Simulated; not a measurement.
**Single-point calculation, with input and output: SnO$_{2}$**

System: SnO$_{2}$ (12 atoms in the cell).
Method: DFT LDA, scalar-relativistic, plane waves, PAW, no spin polarisation.

The structure derives from a Materials Project entry. It belongs to a series of runs on one base structure; here: band edges sought over the zone. Figures and captions count atoms from 1; the log counts them from 0 in places.

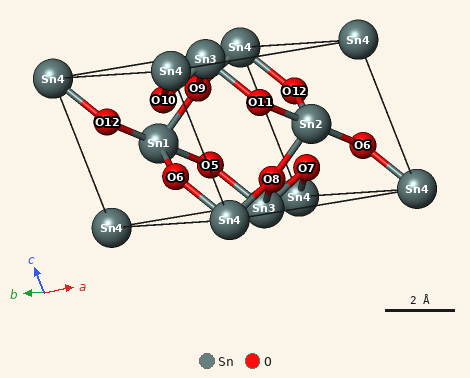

*The input geometry (ball-and-stick view of the cell of the calculation, seen at an oblique angle; atoms are numbered from 1 in the order of the input). An atom can appear more than once, as a periodic image.*

Input:
```yaml
crystal:
  lattice:
    - [-4.721271456, 0.0, 3.1900194024]
    - [4.721271456, 0.0, 3.1900194024]
    - [0.0, 4.7242465029, -3.1900194024]
  atoms:
    - { symbol: Sn, position: [0.25, 0.75, 0.5] }
    - { symbol: Sn, position: [0.75, 0.25, 0.5] }
    - { symbol: Sn, position: [0.5, 0.5, 0.0] }
    - { symbol: Sn, position: [0.0, 0.0, 0.0] }
    - { symbol: O, position: [0.5005025847, 0.8060695439, 0.3065721286] }
    - { symbol: O, position: [0.0005025847, 0.3060695439, 0.3065721286] }
    - { symbol: O, position: [0.9439304561, 0.7494974153, 0.1934278714] }
    - { symbol: O, position: [0.4439304561, 0.2494974153, 0.1934278714] }
    - { symbol: O, position: [0.5560695439, 0.7505025847, 0.8065721286] }
    - { symbol: O, position: [0.0560695439, 0.2505025847, 0.8065721286] }
    - { symbol: O, position: [0.4994974153, 0.1939304561, 0.6934278714] }
    - { symbol: O, position: [0.9994974153, 0.6939304561, 0.6934278714] }
basis:
  ecutwfc: 420
kpoints:
  mp_grid: { grid: [8, 8, 8] }
  band_path: { path: [VBM, CBM], npoints: 2 }
hamiltonian:
  xc: lda
scf:
  occupations: { method: gaussian, width: 0.1 }
output:
  forces: true
  stress: true
  eigenvalues: true
checkpoint:
  read: start.run
  write: ck
  compress: false
  write_wavefunctions: false
  write_every: 100000
```

Run on 2 threads of Arm Neoverse V1, 24 GiB of memory available, shared host.

Run as:
```bash
dft run input.yaml --threads 2 --pin off --max-ram 5120MiB --backend cpu --events-out ev --progress --plain --runs-dir out
```

Output:
```
Engine: dft, aarch64-unknown-linux-gnu
Pseudopotentials: kind: paw
Pseudopotential: Sn, paw, valence charge 14, recommended cutoff 420 eV (normal), Sn.paw
Pseudopotential: O, paw, valence charge 6, recommended cutoff 420 eV (normal), O.paw
Functional definition: SPW92
  exchange = slater_x
  correlation = pw_c
Crystal: 12 atoms, lattice volume = 142.303 Å³
Basis set: ecut = 420 eV, 2795 PW (Γ)
Bands: 64, of which v1, the nominal top of the filled ones, is band 52 counted from 1 (51 counted from 0)
Symmetry: 16 space group operations
Space group: Pnnm (ITA 58), of the structure as read, at distance tolerance 5.2e-5 Å
k-points: 95 of 512
Non-local potential: Sn, projectors of the file, l = 0: 2, l = 1: 2, l = 2: 2, l = 3: 2
Non-local potential: O, projectors of the file, l = 0: 2, l = 1: 2, l = 2: 1
PAW form: soft (Blöchl's): semilocal exchange-correlation on the pseudo side does not see the compensation charge
PAW frozen core: Sn, regenerated for the run's functional, and the local potential with it (the file was generated under x = pbe(κ = 0.804, μ = 0.2195149727645171), c = pbe(β = 0.06672455060314922))
PAW frozen core: O, regenerated for the run's functional, and the local potential with it (the file was generated under x = pbe(κ = 0.804, μ = 0.2195149727645171), c = pbe(β = 0.06672455060314922))
PAW one-centre angular grid: Sn, 590 points (default); XC on 64 Gauss nodes
PAW one-centre angular grid: O, 110 points (default); XC on 64 Gauss nodes
Initial density: read from a saved state, or passed on in memory by an earlier SCF of this step, an earlier step, the calling program or the single point that the run made first
Initial wavefunctions: pseudopotential atomic-orbital guess
Functional: x = slater, c = lda
iter 1 solved again at ethr=8.19e-8 eV; its pass at ethr=3.10e-3 eV (dr2=8.52e-5 eV) is discarded
SCF iter   1: F=—  HF=-27960.725832 eV  |F-HF|=—  |Δ(HF+E_count)|=         —  Δρ=1.22e-6  dr2=1.65e-9  ethr=8.19e-8  ⟨swp⟩=3.4  Hψ=42084  notcnv=0
eigensolver tolerance schedule: the retry pair's looser diagonalisation over-reported the residual by 51543.93 of it (diagonalisation noise at an unbounded share of the residual, at the tolerance the schedule requests for it); recorded, not acted on — ethr = c·dr2/N_el stays at c = 1.0e-1
preconditioner: auto → Resta (q_TF=auto, 2.589 Å⁻¹)  ε∞=3.7  [insulator: Δε(μ)=1.161 eV  Ē_g=19.495 eV  σ=0.100 eV  W_gap=1.00  n_scr=42 (ndim 8)  ℏωp=31.7 eV  f_vac=0.017  D(μ)=0.00/eV (n_scr^D=0)  ε∞_Penn≈3.7]
SCF iter   2: F=-27960.725832 eV  HF=-27960.725832 eV  |F-HF|=6.11e-10  |Δ(HF+E_count)|=  8.59e-10  Δρ=8.19e-7  dr2=7.31e-10  ethr=1.59e-12  ⟨swp⟩=10.4  Hψ=28716  notcnv=0
SCF 1 converged in 2 iterations: F = -27960.725832 eV  dr2 = 7.31e-10
  greatest PAW one-centre occupation: 0.998 electrons in one spin orbital (limit 2), on the Sn atom at site 3 (counted from 0), in its partial waves of l = 2
NSCF: frozen V_eff on 46 k-points
NSCF: frozen V_eff on 46 k-points
NSCF: frozen V_eff on 13 k-points
NSCF: frozen V_eff on 4 k-points
NSCF: frozen V_eff on 4 k-points
NSCF: frozen V_eff on 4 k-points
NSCF: frozen V_eff on 4 k-points
NSCF: frozen V_eff on 4 k-points
NSCF: frozen V_eff on 3 k-points
SCF converged after 2 iterations
Free energy (F): -27960.725832 eV
Harris-Foulkes:  -27960.725832 eV  (|F-HF|=6.11e-10)
Internal energy: -27960.725832 eV  (E = F + TS)
E sigma→0 (E₀):  -27960.725832 eV
Fermi energy:    9.825336 eV
--- Per-component energies (eV) ---
  E_band       = -254.431202
  E_kinetic    = 2163.263368
  E_local      = -5701.675334  (includes V_loc(G=0)·N_el)
  E_nonlocal   = 302.136726
  E_hartree    = 2950.299747
  E_xc         = -2084.185917
  E_vxc        = -1129.095575  (∫ρ·V_xc dr)
  E_paw        = -17205.593117  (= ΣΔE_a)
  E_vpaw       = -1789.679532  (= ΣTr[D̂ρ^β])
  E_aug_tail   = 0.020384  (compensation charges beyond the density's cutoff)
  E_ewald      = -8387.466653
  E_core_change = 2.474965  (= ΣΔE_core)
  E_smearing   = -0.000000  (= −TS)
  E_closure    = 0.000000  (closes the sum)
  Σ components = -27960.725832   (vs F -27960.725832, Δ=0.00e0)
--- Forces (eV/Å), atoms counted from 1 ---
  atom   1  Sn     0.00000000     0.00000000     0.00000000
  atom   2  Sn     0.00000000     0.00000000     0.00000000
  atom   3  Sn    -0.00000000    -0.00000000     0.00000000
  atom   4  Sn    -0.00000000    -0.00000000     0.00000000
  atom   5  O      0.00055102    -0.00187326     0.00000000
  atom   6  O      0.00055102    -0.00187326     0.00000000
  atom   7  O      0.00055102     0.00187326     0.00000000
  atom   8  O      0.00055102     0.00187326     0.00000000
  atom   9  O     -0.00055102    -0.00187326    -0.00000000
  atom  10  O     -0.00055102    -0.00187326    -0.00000000
  atom  11  O     -0.00055102     0.00187326     0.00000000
  atom  12  O     -0.00055102     0.00187326    -0.00000000
  max |Σ_I F_I| component: 6.94e-18 eV/Å
--- Stress (GPa, compression-positive) ---
       -0.018426      -0.000000       0.000000
       -0.000000      -0.029525       0.000000
        0.000000       0.000000       0.030973
  P = ⅓ Tr σ = -0.0057 GPa (-0.057 kbar)
--- Band table (eV; the first three rows and the last of 95) ---
  k-point 0: bands = ["-11.7766", "-11.5067", "-11.5067", "-11.0453", "-11.0453", "-11.0028", "-10.7205", "-10.7019", "-10.7017", "-10.6190", "-10.5634", "-10.5634", "-10.5597", "-10.4836", "-10.4836", "-10.4637", "-10.4454", "-10.4454", "-10.4430", "-10.4429", "-9.5562", "-7.5943", "-7.5932", "-7.5363", "-7.5363", "-6.1629", "-6.1629", "-5.7357", "0.9579", "1.0511", "1.0511", "4.0882", "4.0882", "5.0625", "5.0779", "5.1676", "6.0322", "6.6199", "6.6199", "6.8120", "6.8120", "7.1674", "7.3134", "7.9741", "7.9751", "8.2604", "8.2604", "8.3989", "8.3989", "8.4436", "8.4445", "9.2448", "10.4059", "13.9514", "13.9514", "15.1953", "15.3378", "15.3437", "17.9089", "17.9089", "19.3690", "19.5041", "20.0201", "20.0201"]
  k-point 1: bands = ["-11.7525", "-11.5453", "-11.5453", "-11.0292", "-10.9868", "-10.9868", "-10.7202", "-10.7005", "-10.7005", "-10.6411", "-10.5650", "-10.5650", "-10.5556", "-10.4835", "-10.4835", "-10.4667", "-10.4445", "-10.4444", "-10.4438", "-10.4438", "-9.5068", "-7.7097", "-7.6178", "-7.6178", "-7.4958", "-6.1082", "-6.1082", "-5.7663", "1.0600", "1.1591", "1.1591", "4.1328", "4.1328", "4.7882", "5.1458", "5.2295", "5.9113", "5.9113", "6.1259", "7.0627", "7.3980", "7.3980", "7.4252", "7.9784", "7.9903", "8.0925", "8.2053", "8.2053", "8.3512", "8.3512", "8.4556", "9.1594", "10.8391", "14.1160", "14.1160", "15.0564", "15.4054", "15.5075", "17.9004", "17.9004", "19.5410", "19.6579", "19.9418", "19.9418"]
  k-point 2: bands = ["-11.6814", "-11.6160", "-11.6160", "-11.1170", "-10.8663", "-10.8663", "-10.7195", "-10.6974", "-10.6973", "-10.6805", "-10.5676", "-10.5676", "-10.5439", "-10.4834", "-10.4834", "-10.4757", "-10.4482", "-10.4481", "-10.4400", "-10.4400", "-9.3565", "-8.0079", "-7.7974", "-7.7974", "-7.2306", "-5.9961", "-5.9961", "-5.8879", "1.3695", "1.4673", "1.4673", "4.1197", "4.1754", "4.1754", "5.1778", "5.1778", "5.3808", "5.4097", "6.3941", "6.7912", "7.4222", "7.5928", "7.7127", "7.7127", "7.9895", "8.0135", "8.2053", "8.2053", "8.2462", "8.2462", "8.4867", "8.9439", "11.7157", "14.5771", "14.5771", "14.7802", "15.6143", "15.7821", "17.7791", "17.7791", "19.8794", "19.9172", "19.9172", "20.0969"]
  k-point 94: bands = ["-11.5168", "-11.5168", "-11.4918", "-11.4918", "-11.0278", "-11.0278", "-10.7046", "-10.7046", "-10.6933", "-10.6933", "-10.5603", "-10.5603", "-10.5026", "-10.5026", "-10.4910", "-10.4910", "-10.4521", "-10.4521", "-10.4417", "-10.4417", "-7.7423", "-7.7423", "-7.7327", "-7.7327", "-7.6722", "-7.6722", "-6.0720", "-6.0720", "1.8532", "1.8532", "3.6941", "3.6941", "4.8970", "4.8970", "5.2435", "5.2435", "5.4273", "5.4273", "6.1318", "6.1318", "6.5440", "6.5440", "7.1868", "7.1868", "7.5228", "7.5228", "7.8905", "7.8905", "7.9627", "7.9627", "8.3321", "8.3321", "13.9641", "13.9641", "15.2913", "15.2913", "16.5798", "16.5798", "18.7967", "18.7967", "19.6621", "19.6621", "20.0798", "20.0798"]
```

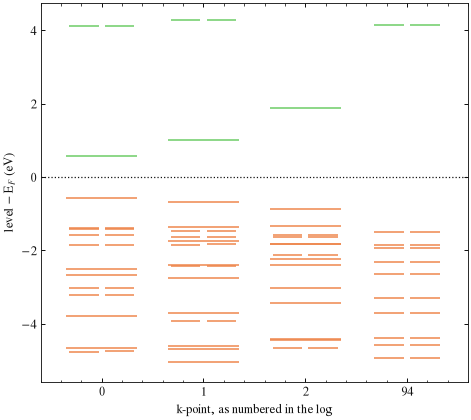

*Kohn–Sham levels near the Fermi level (dotted) at the few k-points that the log prints; levels within 0.02 eV of each other stand side by side.*

Among these points the highest filled and lowest empty levels are 1.16 eV apart, which is the gap on the mesh.

Key numbers:

| quantity | value |
| --- | --- |
| outcome | converged |
| space group (tolerance 0.01 Å) | P4₂/mnm (136) |
| electrons treated | 104 |
| free energy | −27960.7258 eV |
| Fermi energy | 9.825 eV |
| gap on the k-point mesh | 1.16 eV |
| gap on the band path | 1.16 eV |
| pressure | −0.01 GPa |
| largest force (length of the vector) | 0.002 eV/Å |
| wall time | 44 s (CPU time 87 s) |
| peak memory | 0.81 GiB |
